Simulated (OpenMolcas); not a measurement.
Run report: Mn⁴⁺, multiconfigurational calculation

Mn⁴⁺, among 6 point charges of −2.2 e at 2.26 Å, octahedron (Oh), whose field is part of the energies. Computed at this level: state-averaged CASSCF, active space 3 electrons in the shell 3d, basis ANO-RCC-VDZP, DKH2 scalar Hamiltonian, spin-orbit coupling by RASSI with atomic mean-field integrals (OpenMolcas).

**Input file**
```
&GATEWAY
Coord
1

Mn 0.0 0.0 0.0
Basis=ANO-RCC-VDZP
Group=XYZ
NoMove
AngMom=0.0 0.0 0.0
AMFI
XField
3 Angstrom 0
2.260000 0.000000 0.000000 -2.200000
0.000000 2.260000 0.000000 -2.200000
0.000000 0.000000 2.260000 -2.200000
&SEWARD
&RASSCF
FileOrb=start.orb
Symmetry=1
Spin=4
nActEl=3 0 0
Inactive=3 6
Ras2=5 0
CIRoot=10 10 1
SDav=10
CIMx=300
Iter=120 100
PrWF=0.3
OrbListing=Nothing
MaxOrb=0
>>> COPY $Project.JobIph JOB001
&RASSCF
FileOrb=start.orb
Symmetry=1
Spin=2
nActEl=3 0 0
Inactive=3 6
Ras2=5 0
CIRoot=40 40 1
SDav=40
CIMx=300
Iter=120 100
PrWF=0.3
OrbListing=Nothing
MaxOrb=0
>>> COPY $Project.JobIph JOB002
&RASSI
NrOfJobIphs=2 10 40
1 2 3 4 5 6 7 8 9 10
1 2 3 4 5 6 7 8 9 10 11 12 13 14 15 16 17 18 19 20 21 22 23 24 25 26 27
28 29 30 31 32 33 34 35 36 37 38 39 40
IphNames
JOB001
JOB002
EJob
SpinOrbit
DIPRint=1.0
SOCoupling=1000.0
Subsets=2
Property=9
'ANGMOM' 1 'ANGMOM' 2 'ANGMOM' 3 'MLTPL  1' 1 'MLTPL  1' 2 'MLTPL  1' 3
'AMFI' 1 'AMFI' 2 'AMFI' 3
SOProperty=3
'ANGMOM' 1 'ANGMOM' 2 'ANGMOM' 3
```

The file start.orb holds starting orbitals from an earlier step. A driver script formed the levels outside the program, from RASSI's spin-orbit matrix and the active-space energies, averaged over the components of each term or state.

Launched with:
```bash
OMP_NUM_THREADS=1 MOLCAS_MEM=1689 MOLCAS_PROJECT=a pymolcas a.inp > a.log  # once for each step of the input, in one work folder
```

**Log (extracts)**
```
--- SEWARD ---
Basis set label: MN.ANO-RCC...5S4P2D1F.

      Electronic valence basis set:
      ------------------
      Associated Effective Charge  25.000000 au
      Associated Actual Charge     25.000000 au
      Nuclear Model: Point charge

      Shell  nPrim  nBasis  Cartesian Spherical Contaminant
         s      21       5        X
         p      15       4        X
         d      10       2                 X
         f       6       1                 X
                  Relativistic Douglas-Kroll-Hess integrals:
                    - DKH order of Hamiltonian: 2
                    - DKH order of Properties : 0
                  Atomic mean-field integrals
--- RASSCF ---
Wave function specifications:
      -----------------------------

      Number of closed shell electrons          18
      Number of electrons in active shells       3
      Max number of holes in RAS1 space          0
      Max nr of electrons in RAS3 space          0
      Number of inactive orbitals                9
      Number of active orbitals                  5
      Number of secondary orbitals              20
      Spin quantum number                      1.5
      State symmetry                             1
Orbital specifications:
      -----------------------

      Symmetry species                           1   2
                                                ag  au
      Frozen orbitals                            0   0
      Inactive orbitals                          3   6
      Active orbitals                            5   0
      RAS1 orbitals                              0   0
      RAS2 orbitals                              5   0
      RAS3 orbitals                              0   0
      Secondary orbitals                         7  13
      Deleted orbitals                           0   0
      Number of basis functions                 15  19
      Number of CSFs                            10
      Number of root(s) required                10
      Iter CI   SX   CI       RASSCF       Energy    max ROT     max BLB   max BLB  Level Ln srch  Step   QN
          iter iter root      energy       change     param      element    value   shift minimum  type update
 Nr of preliminary CI iterations:   1
      Total energies have been shifted. Add                -1000.00 au
        1   1    5    0  -165.47757951    0.00E+00  -2.35E-01*   5  11 2 -5.89E-01*  0.00   0.00    SX    NO
        2   1    4    0  -165.87392497   -3.96E-01*  3.79E-02    6  12 2  2.08E-01*  0.00   0.00    SX    NO
        3   1    4    0  -165.88693559   -1.30E-02* -2.53E-02    6  12 2 -4.17E-02*  0.00   0.00    SX    NO
        4   1    4    0  -165.88871451   -1.78E-03* -1.06E-02    6  12 2  2.20E-02*  0.00   0.00    SX    NO
        5   1    4    0  -165.88904347   -3.29E-04* -3.31E-03    6  12 2 -9.40E-03*  0.00   0.69    QN   YES
        6   1    3    0  -165.88912774   -8.43E-05* -7.56E-05    5  11 2 -1.22E-04*  0.00   1.02    QN   YES
        7   1    2    0  -165.88912777   -3.21E-08* -6.43E-07    4  10 2  3.52E-06   0.00   1.00    QN   YES
        8   1    2    0  -165.88912777   -6.82E-12  -4.53E-08    6  12 2  2.20E-07   0.00   2.50    QN   YES
      Convergence after  8 iterations
        9   1    2    0  -165.88912777   -1.59E-12  -4.53E-08    3   9 1 -7.57E-09   0.00   2.50    QN   YES
      Natural orbitals and occupation numbers for root  1
      sym 1:   1.000000   1.000000  -0.000000   1.000000   0.000000
      Natural orbitals and occupation numbers for root  2
      sym 1:   0.879631   1.000000   0.120369   0.879631   0.120369
      Natural orbitals and occupation numbers for root  3
      sym 1:   1.000000   0.219315   0.780685   0.780685   0.219315
::    RASSCF root number  1 Total energy:  -1165.92488752
::    RASSCF root number  2 Total energy:  -1165.91790374
::    RASSCF root number  3 Total energy:  -1165.91790374
::    RASSCF root number  4 Total energy:  -1165.91790374
::    RASSCF root number  5 Total energy:  -1165.91238893
::    RASSCF root number  6 Total energy:  -1165.91238893
::    RASSCF root number  7 Total energy:  -1165.91238893
::    RASSCF root number  8 Total energy:  -1165.82517074
::    RASSCF root number  9 Total energy:  -1165.82517074
::    RASSCF root number 10 Total energy:  -1165.82517074
--- RASSCF ---
Wave function specifications:
      -----------------------------

      Number of closed shell electrons          18
      Number of electrons in active shells       3
      Max number of holes in RAS1 space          0
      Max nr of electrons in RAS3 space          0
      Number of inactive orbitals                9
      Number of active orbitals                  5
      Number of secondary orbitals              20
      Spin quantum number                      0.5
      State symmetry                             1
Orbital specifications:
      -----------------------

      Symmetry species                           1   2
                                                ag  au
      Frozen orbitals                            0   0
      Inactive orbitals                          3   6
      Active orbitals                            5   0
      RAS1 orbitals                              0   0
      RAS2 orbitals                              5   0
      RAS3 orbitals                              0   0
      Secondary orbitals                         7  13
      Deleted orbitals                           0   0
      Number of basis functions                 15  19
      Number of CSFs                            40
      Number of root(s) required                40
      Iter CI   SX   CI       RASSCF       Energy    max ROT     max BLB   max BLB  Level Ln srch  Step   QN
          iter iter root      energy       change     param      element    value   shift minimum  type update
 Nr of preliminary CI iterations:   1
      Total energies have been shifted. Add                -1000.00 au
        1   1    3    0  -165.75573429    0.00E+00  -1.32E-02    5  12 1 -1.07E-02*  0.00   0.00    SX    NO
        2   1    4    0  -165.75638075   -6.46E-04* -3.91E-03    6  10 2 -1.13E-02*  0.00   0.00    SX    NO
        3   1    4    0  -165.75645238   -7.16E-05*  1.82E-03    6  10 2  4.25E-03*  0.00   0.00    SX    NO
        4   1    3    0  -165.75646564   -1.33E-05*  7.88E-04    6  10 2 -1.90E-03*  0.00   0.00    SX    NO
        5   1    3    0  -165.75646817   -2.53E-06* -2.39E-04    6  10 2  8.26E-04*  0.00   0.70    QN   YES
        6   1    2    0  -165.75646877   -5.95E-07*  1.82E-07    6  10 2  8.34E-07   0.00   1.00    QN   YES
        7   1    1    0  -165.75646877   -1.82E-12   1.49E-11    3   9 1  2.22E-08   0.00   1.00    QN   YES
      Convergence after  7 iterations
        8   1    1    0  -165.75646877    1.36E-12   1.49E-11    3   9 1  2.22E-08   0.00   1.00    QN   YES
      Natural orbitals and occupation numbers for root  1
      sym 1:   0.808837   0.263685   0.866911   0.735189   0.325378
      Natural orbitals and occupation numbers for root  2
      sym 1:   0.872102   0.325378   0.798454   0.740380   0.263685
      Natural orbitals and occupation numbers for root  3
      sym 1:   0.741600   0.753887   0.485351   0.716895   0.302267
::    RASSCF root number  1 Total energy:  -1165.82606626
::    RASSCF root number  2 Total energy:  -1165.82606626
::    RASSCF root number  3 Total energy:  -1165.82546102
::    RASSCF root number  4 Total energy:  -1165.82546102
::    RASSCF root number  5 Total energy:  -1165.82546102
::    RASSCF root number  6 Total energy:  -1165.82517476
::    RASSCF root number  7 Total energy:  -1165.82228010
::    RASSCF root number  8 Total energy:  -1165.82228010
::    RASSCF root number  9 Total energy:  -1165.82228010
::    RASSCF root number 10 Total energy:  -1165.79766531
::    RASSCF root number 11 Total energy:  -1165.79766531
::    RASSCF root number 12 Total energy:  -1165.79766531
::    RASSCF root number 13 Total energy:  -1165.79549198
::    RASSCF root number 14 Total energy:  -1165.79549198
::    RASSCF root number 15 Total energy:  -1165.79549198
::    RASSCF root number 16 Total energy:  -1165.79212622
::    RASSCF root number 17 Total energy:  -1165.79212622
::    RASSCF root number 18 Total energy:  -1165.79131498
::    RASSCF root number 19 Total energy:  -1165.79131498
::    RASSCF root number 20 Total energy:  -1165.79131498
::    RASSCF root number 21 Total energy:  -1165.79024287
::    RASSCF root number 22 Total energy:  -1165.79024287
::    RASSCF root number 23 Total energy:  -1165.79024287
::    RASSCF root number 24 Total energy:  -1165.78160317
::    RASSCF root number 25 Total energy:  -1165.78160317
::    RASSCF root number 26 Total energy:  -1165.78160317
::    RASSCF root number 27 Total energy:  -1165.77944242
::    RASSCF root number 28 Total energy:  -1165.77944242
::    RASSCF root number 29 Total energy:  -1165.70465785
::    RASSCF root number 30 Total energy:  -1165.70349330
--- RASSI ---
SPIN-FREE ENERGIES:
  (Shifted by EMIN (a.u.) =      -1165.9248875213)

 SF State       Relative EMIN(au)   Rel lowest level(eV)    D:o, cm**(-1)      L_eff

     1             0.0000000000        0.0000000000              0.0000         3.0
     2             0.0069837829        0.1900384144           1532.7632         3.0
     3             0.0069837829        0.1900384144           1532.7632         3.0
     4             0.0069837829        0.1900384144           1532.7632         3.0
     5             0.0124985916        0.3401040035           2743.1238         3.0
     6             0.0124985916        0.3401040035           2743.1238         3.0
     7             0.0124985916        0.3401040035           2743.1238         3.0
    11             0.0988212621        2.6890635326          21688.7601         4.0
    12             0.0988212621        2.6890635326          21688.7601         4.0
    13             0.0994265020        2.7055329481          21821.5949         4.0
    14             0.0994265020        2.7055329481          21821.5949         4.0
    15             0.0994265020        2.7055329481          21821.5949         4.0
    16             0.0997127601        2.7133224294          21884.4213         4.0
     8             0.0997167833        2.7134319043          21885.3042         1.0
     9             0.0997167833        2.7134319043          21885.3042         1.0
    10             0.0997167833        2.7134319043          21885.3042         1.0
    17             0.1026074186        2.7920900991          22519.7254         4.0
    18             0.1026074186        2.7920900991          22519.7254         4.0
    19             0.1026074186        2.7920900991          22519.7254         4.0
    20             0.1272222115        3.4618927367          27922.0480         3.8
    21             0.1272222115        3.4618927367          27922.0480         3.8
    22             0.1272222115        3.4618927367          27922.0480         3.8
    23             0.1293955456        3.5210321697          28399.0397         4.8
    24             0.1293955456        3.5210321697          28399.0397         4.8
    25             0.1293955456        3.5210321697          28399.0397         4.8
    26             0.1327612985        3.6126189731          29137.7371         4.7
    27             0.1327612985        3.6126189731          29137.7371         4.7
    28             0.1335725408        3.6346939993          29315.7841         4.6
    29             0.1335725408        3.6346939993          29315.7841         4.6
    30             0.1335725408        3.6346939993          29315.7841         4.6
    31             0.1346446533        3.6638676662          29551.0856         3.7
    32             0.1346446533        3.6638676662          29551.0856         3.7
    33             0.1346446533        3.6638676662          29551.0856         3.7
    34             0.1432843524        3.8989658568          31447.2804         2.4
    35             0.1432843524        3.8989658568          31447.2804         2.4
    36             0.1432843524        3.8989658568          31447.2804         2.4
    37             0.1454451004        3.9577628034          31921.5098         2.5
    38             0.1454451004        3.9577628034          31921.5098         2.5
    39             0.2202296672        5.9927545375          48334.8250         3.0
    40             0.2213942242        6.0244437476          48590.4157         3.0
Eigenvalues of complex Hamiltonian:
   -----------------------------------
  (Shifted by EMIN (a.u.) =      -1165.9248875213)

 SO State       Relative EMIN(au)   Rel lowest level(eV)    D:o, cm**(-1)     J-value

     1            -0.0009626057        0.0000000000              0.0000         2.2
     2            -0.0009626057        0.0000000000              0.0000         2.2
     3            -0.0009626057        0.0000000000              0.0000         2.2
     4            -0.0009626057        0.0000000000              0.0000         2.2
     5             0.0058914977        0.1865096541           1504.3018         2.3
     6             0.0058914977        0.1865096541           1504.3018         2.3
     7             0.0059415386        0.1878713360           1515.2845         2.0
     8             0.0059415386        0.1878713360           1515.2845         2.0
     9             0.0059415386        0.1878713360           1515.2845         2.3
    10             0.0059415386        0.1878713360           1515.2845         2.3
    11             0.0069852807        0.2162730071           1744.3594         2.6
    12             0.0069852807        0.2162730071           1744.3594         3.1
    13             0.0069852807        0.2162730071           1744.3594         2.6
    14             0.0069852807        0.2162730071           1744.3594         3.1
    15             0.0072759261        0.2241818694           1808.1487         2.8
    16             0.0072759261        0.2241818694           1808.1487         2.8
    17             0.0112224498        0.3315722524           2674.3106         2.5
    18             0.0112224498        0.3315722524           2674.3106         2.5
    19             0.0122579518        0.3597496971           2901.5770         3.2
    20             0.0122579518        0.3597496971           2901.5770         2.9
    21             0.0122579518        0.3597496971           2901.5770         2.9
    22             0.0122579518        0.3597496971           2901.5770         3.2
    23             0.0139984044        0.4071098243           3283.5622         3.9
    24             0.0139984044        0.4071098243           3283.5622         2.9
    25             0.0139984044        0.4071098243           3283.5622         3.8
    26             0.0139984044        0.4071098243           3283.5622         2.8
    27             0.0149897378        0.4340853801           3501.1347         3.5
    28             0.0149897378        0.4340853801           3501.1347         3.5
    29             0.0976699414        2.6839283355          21647.3419         3.1
    30             0.0976699414        2.6839283355          21647.3419         3.1
    31             0.0976699414        2.6839283355          21647.3419         2.7
    32             0.0976699414        2.6839283355          21647.3419         2.7
    33             0.0978042895        2.6875841330          21676.8279         1.4
    34             0.0978042895        2.6875841330          21676.8279         1.4
    35             0.0981793408        2.6977897992          21759.1422         2.4
    36             0.0981793408        2.6977897992          21759.1422         2.4
    37             0.0985575993        2.7080827376          21842.1603         1.3
    38             0.0985575993        2.7080827376          21842.1603         1.4
    39             0.0985575993        2.7080827376          21842.1603         1.3
    40             0.0985575993        2.7080827376          21842.1603         1.1
    41             0.1002107757        2.7530679594          22204.9906         3.0
Weights of the five most important spin-orbit-free states for each spin-orbit state.

 SO State  Total energy (au)           Spin-free states, spin, and weights
 -------------------------------------------------------------------------------------------------------
    1        -0.000963       1 1.5  0.8866    3 1.5  0.0567    4 1.5  0.0272    2 1.5  0.0258    5 1.5  0.0012
    2        -0.000963       1 1.5  0.8866    2 1.5  0.0529    4 1.5  0.0310    3 1.5  0.0257    6 1.5  0.0011
    3        -0.000963       1 1.5  0.8866    4 1.5  0.0556    3 1.5  0.0429    2 1.5  0.0111    5 1.5  0.0011
    4        -0.000963       1 1.5  0.8866    2 1.5  0.0564    4 1.5  0.0323    3 1.5  0.0209    6 1.5  0.0011
    5         0.005891       2 1.5  0.3182    3 1.5  0.3182    4 1.5  0.3182    6 1.5  0.0150    7 1.5  0.0150
    6         0.005891       3 1.5  0.3182    4 1.5  0.3182    2 1.5  0.3182    6 1.5  0.0150    5 1.5  0.0150
    7         0.005942       4 1.5  0.4028    3 1.5  0.2054    2 1.5  0.1466    5 1.5  0.1082    6 1.5  0.0726
    8         0.005942       4 1.5  0.4020    3 1.5  0.1846    2 1.5  0.1682    5 1.5  0.1140    6 1.5  0.0678
    9         0.005942       2 1.5  0.3563    3 1.5  0.3016    7 1.5  0.1084    4 1.5  0.0968    6 1.5  0.0712
   10         0.005942       2 1.5  0.3352    3 1.5  0.3147    7 1.5  0.1108    4 1.5  0.1048    6 1.5  0.0753
   11         0.006985       4 1.5  0.4275    3 1.5  0.2345    2 1.5  0.1918    1 1.5  0.0791    5 1.5  0.0335
   12         0.006985       2 1.5  0.3772    3 1.5  0.3326    4 1.5  0.1440    1 1.5  0.0791    7 1.5  0.0329
```

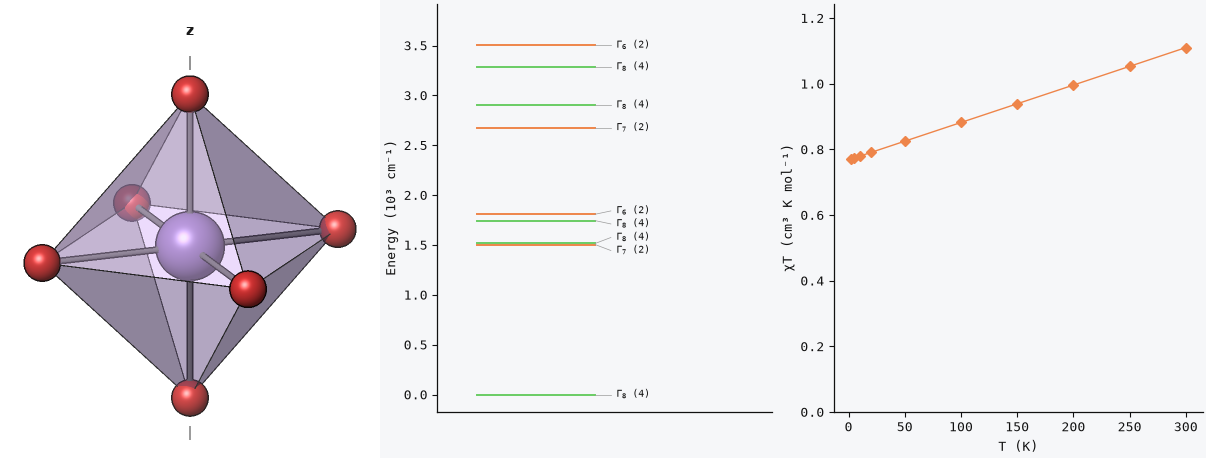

Figure 1. Mn⁴⁺ (3d³) among 6 point charges of −2.2 e at 2.26 Å, arranged as: octahedron (Oh), with its levels and susceptibility. Labels give the representation in O, Td, D4 or D3 as the site allows (double group for half-integer spin) where it could be assigned and, in brackets, the degeneracy; spin-free states, where drawn, share the zero of the spin-orbit levels. Powder susceptibility by Van Vleck's formula. The ground level is Γ₈, 4-fold degenerate, 100 % from states of spin multiplicity 4. The next level lies at 1,500 cm⁻¹ (Γ₇). χT is 0.770 cm³ K mol⁻¹ at 2 K and 1.11 at 300 K, an effective moment of 2.98 μB.

**Key numbers**

- outcome: converged
- energy of the lowest spin-free term: −1165.92489 hartree
- energy of the lowest spin-orbit level: −1165.92585 hartree
- largest spread among components of a term: 0.0 cm⁻¹
- hardware: 1 CPU thread, shared host
- wall time: 8.4 s

**Remarks**

Without dynamic correlation the splittings between terms come out too large, often by 20 to 50 %. To bear in mind: point charges lack covalency, field too small at true ligand charges.
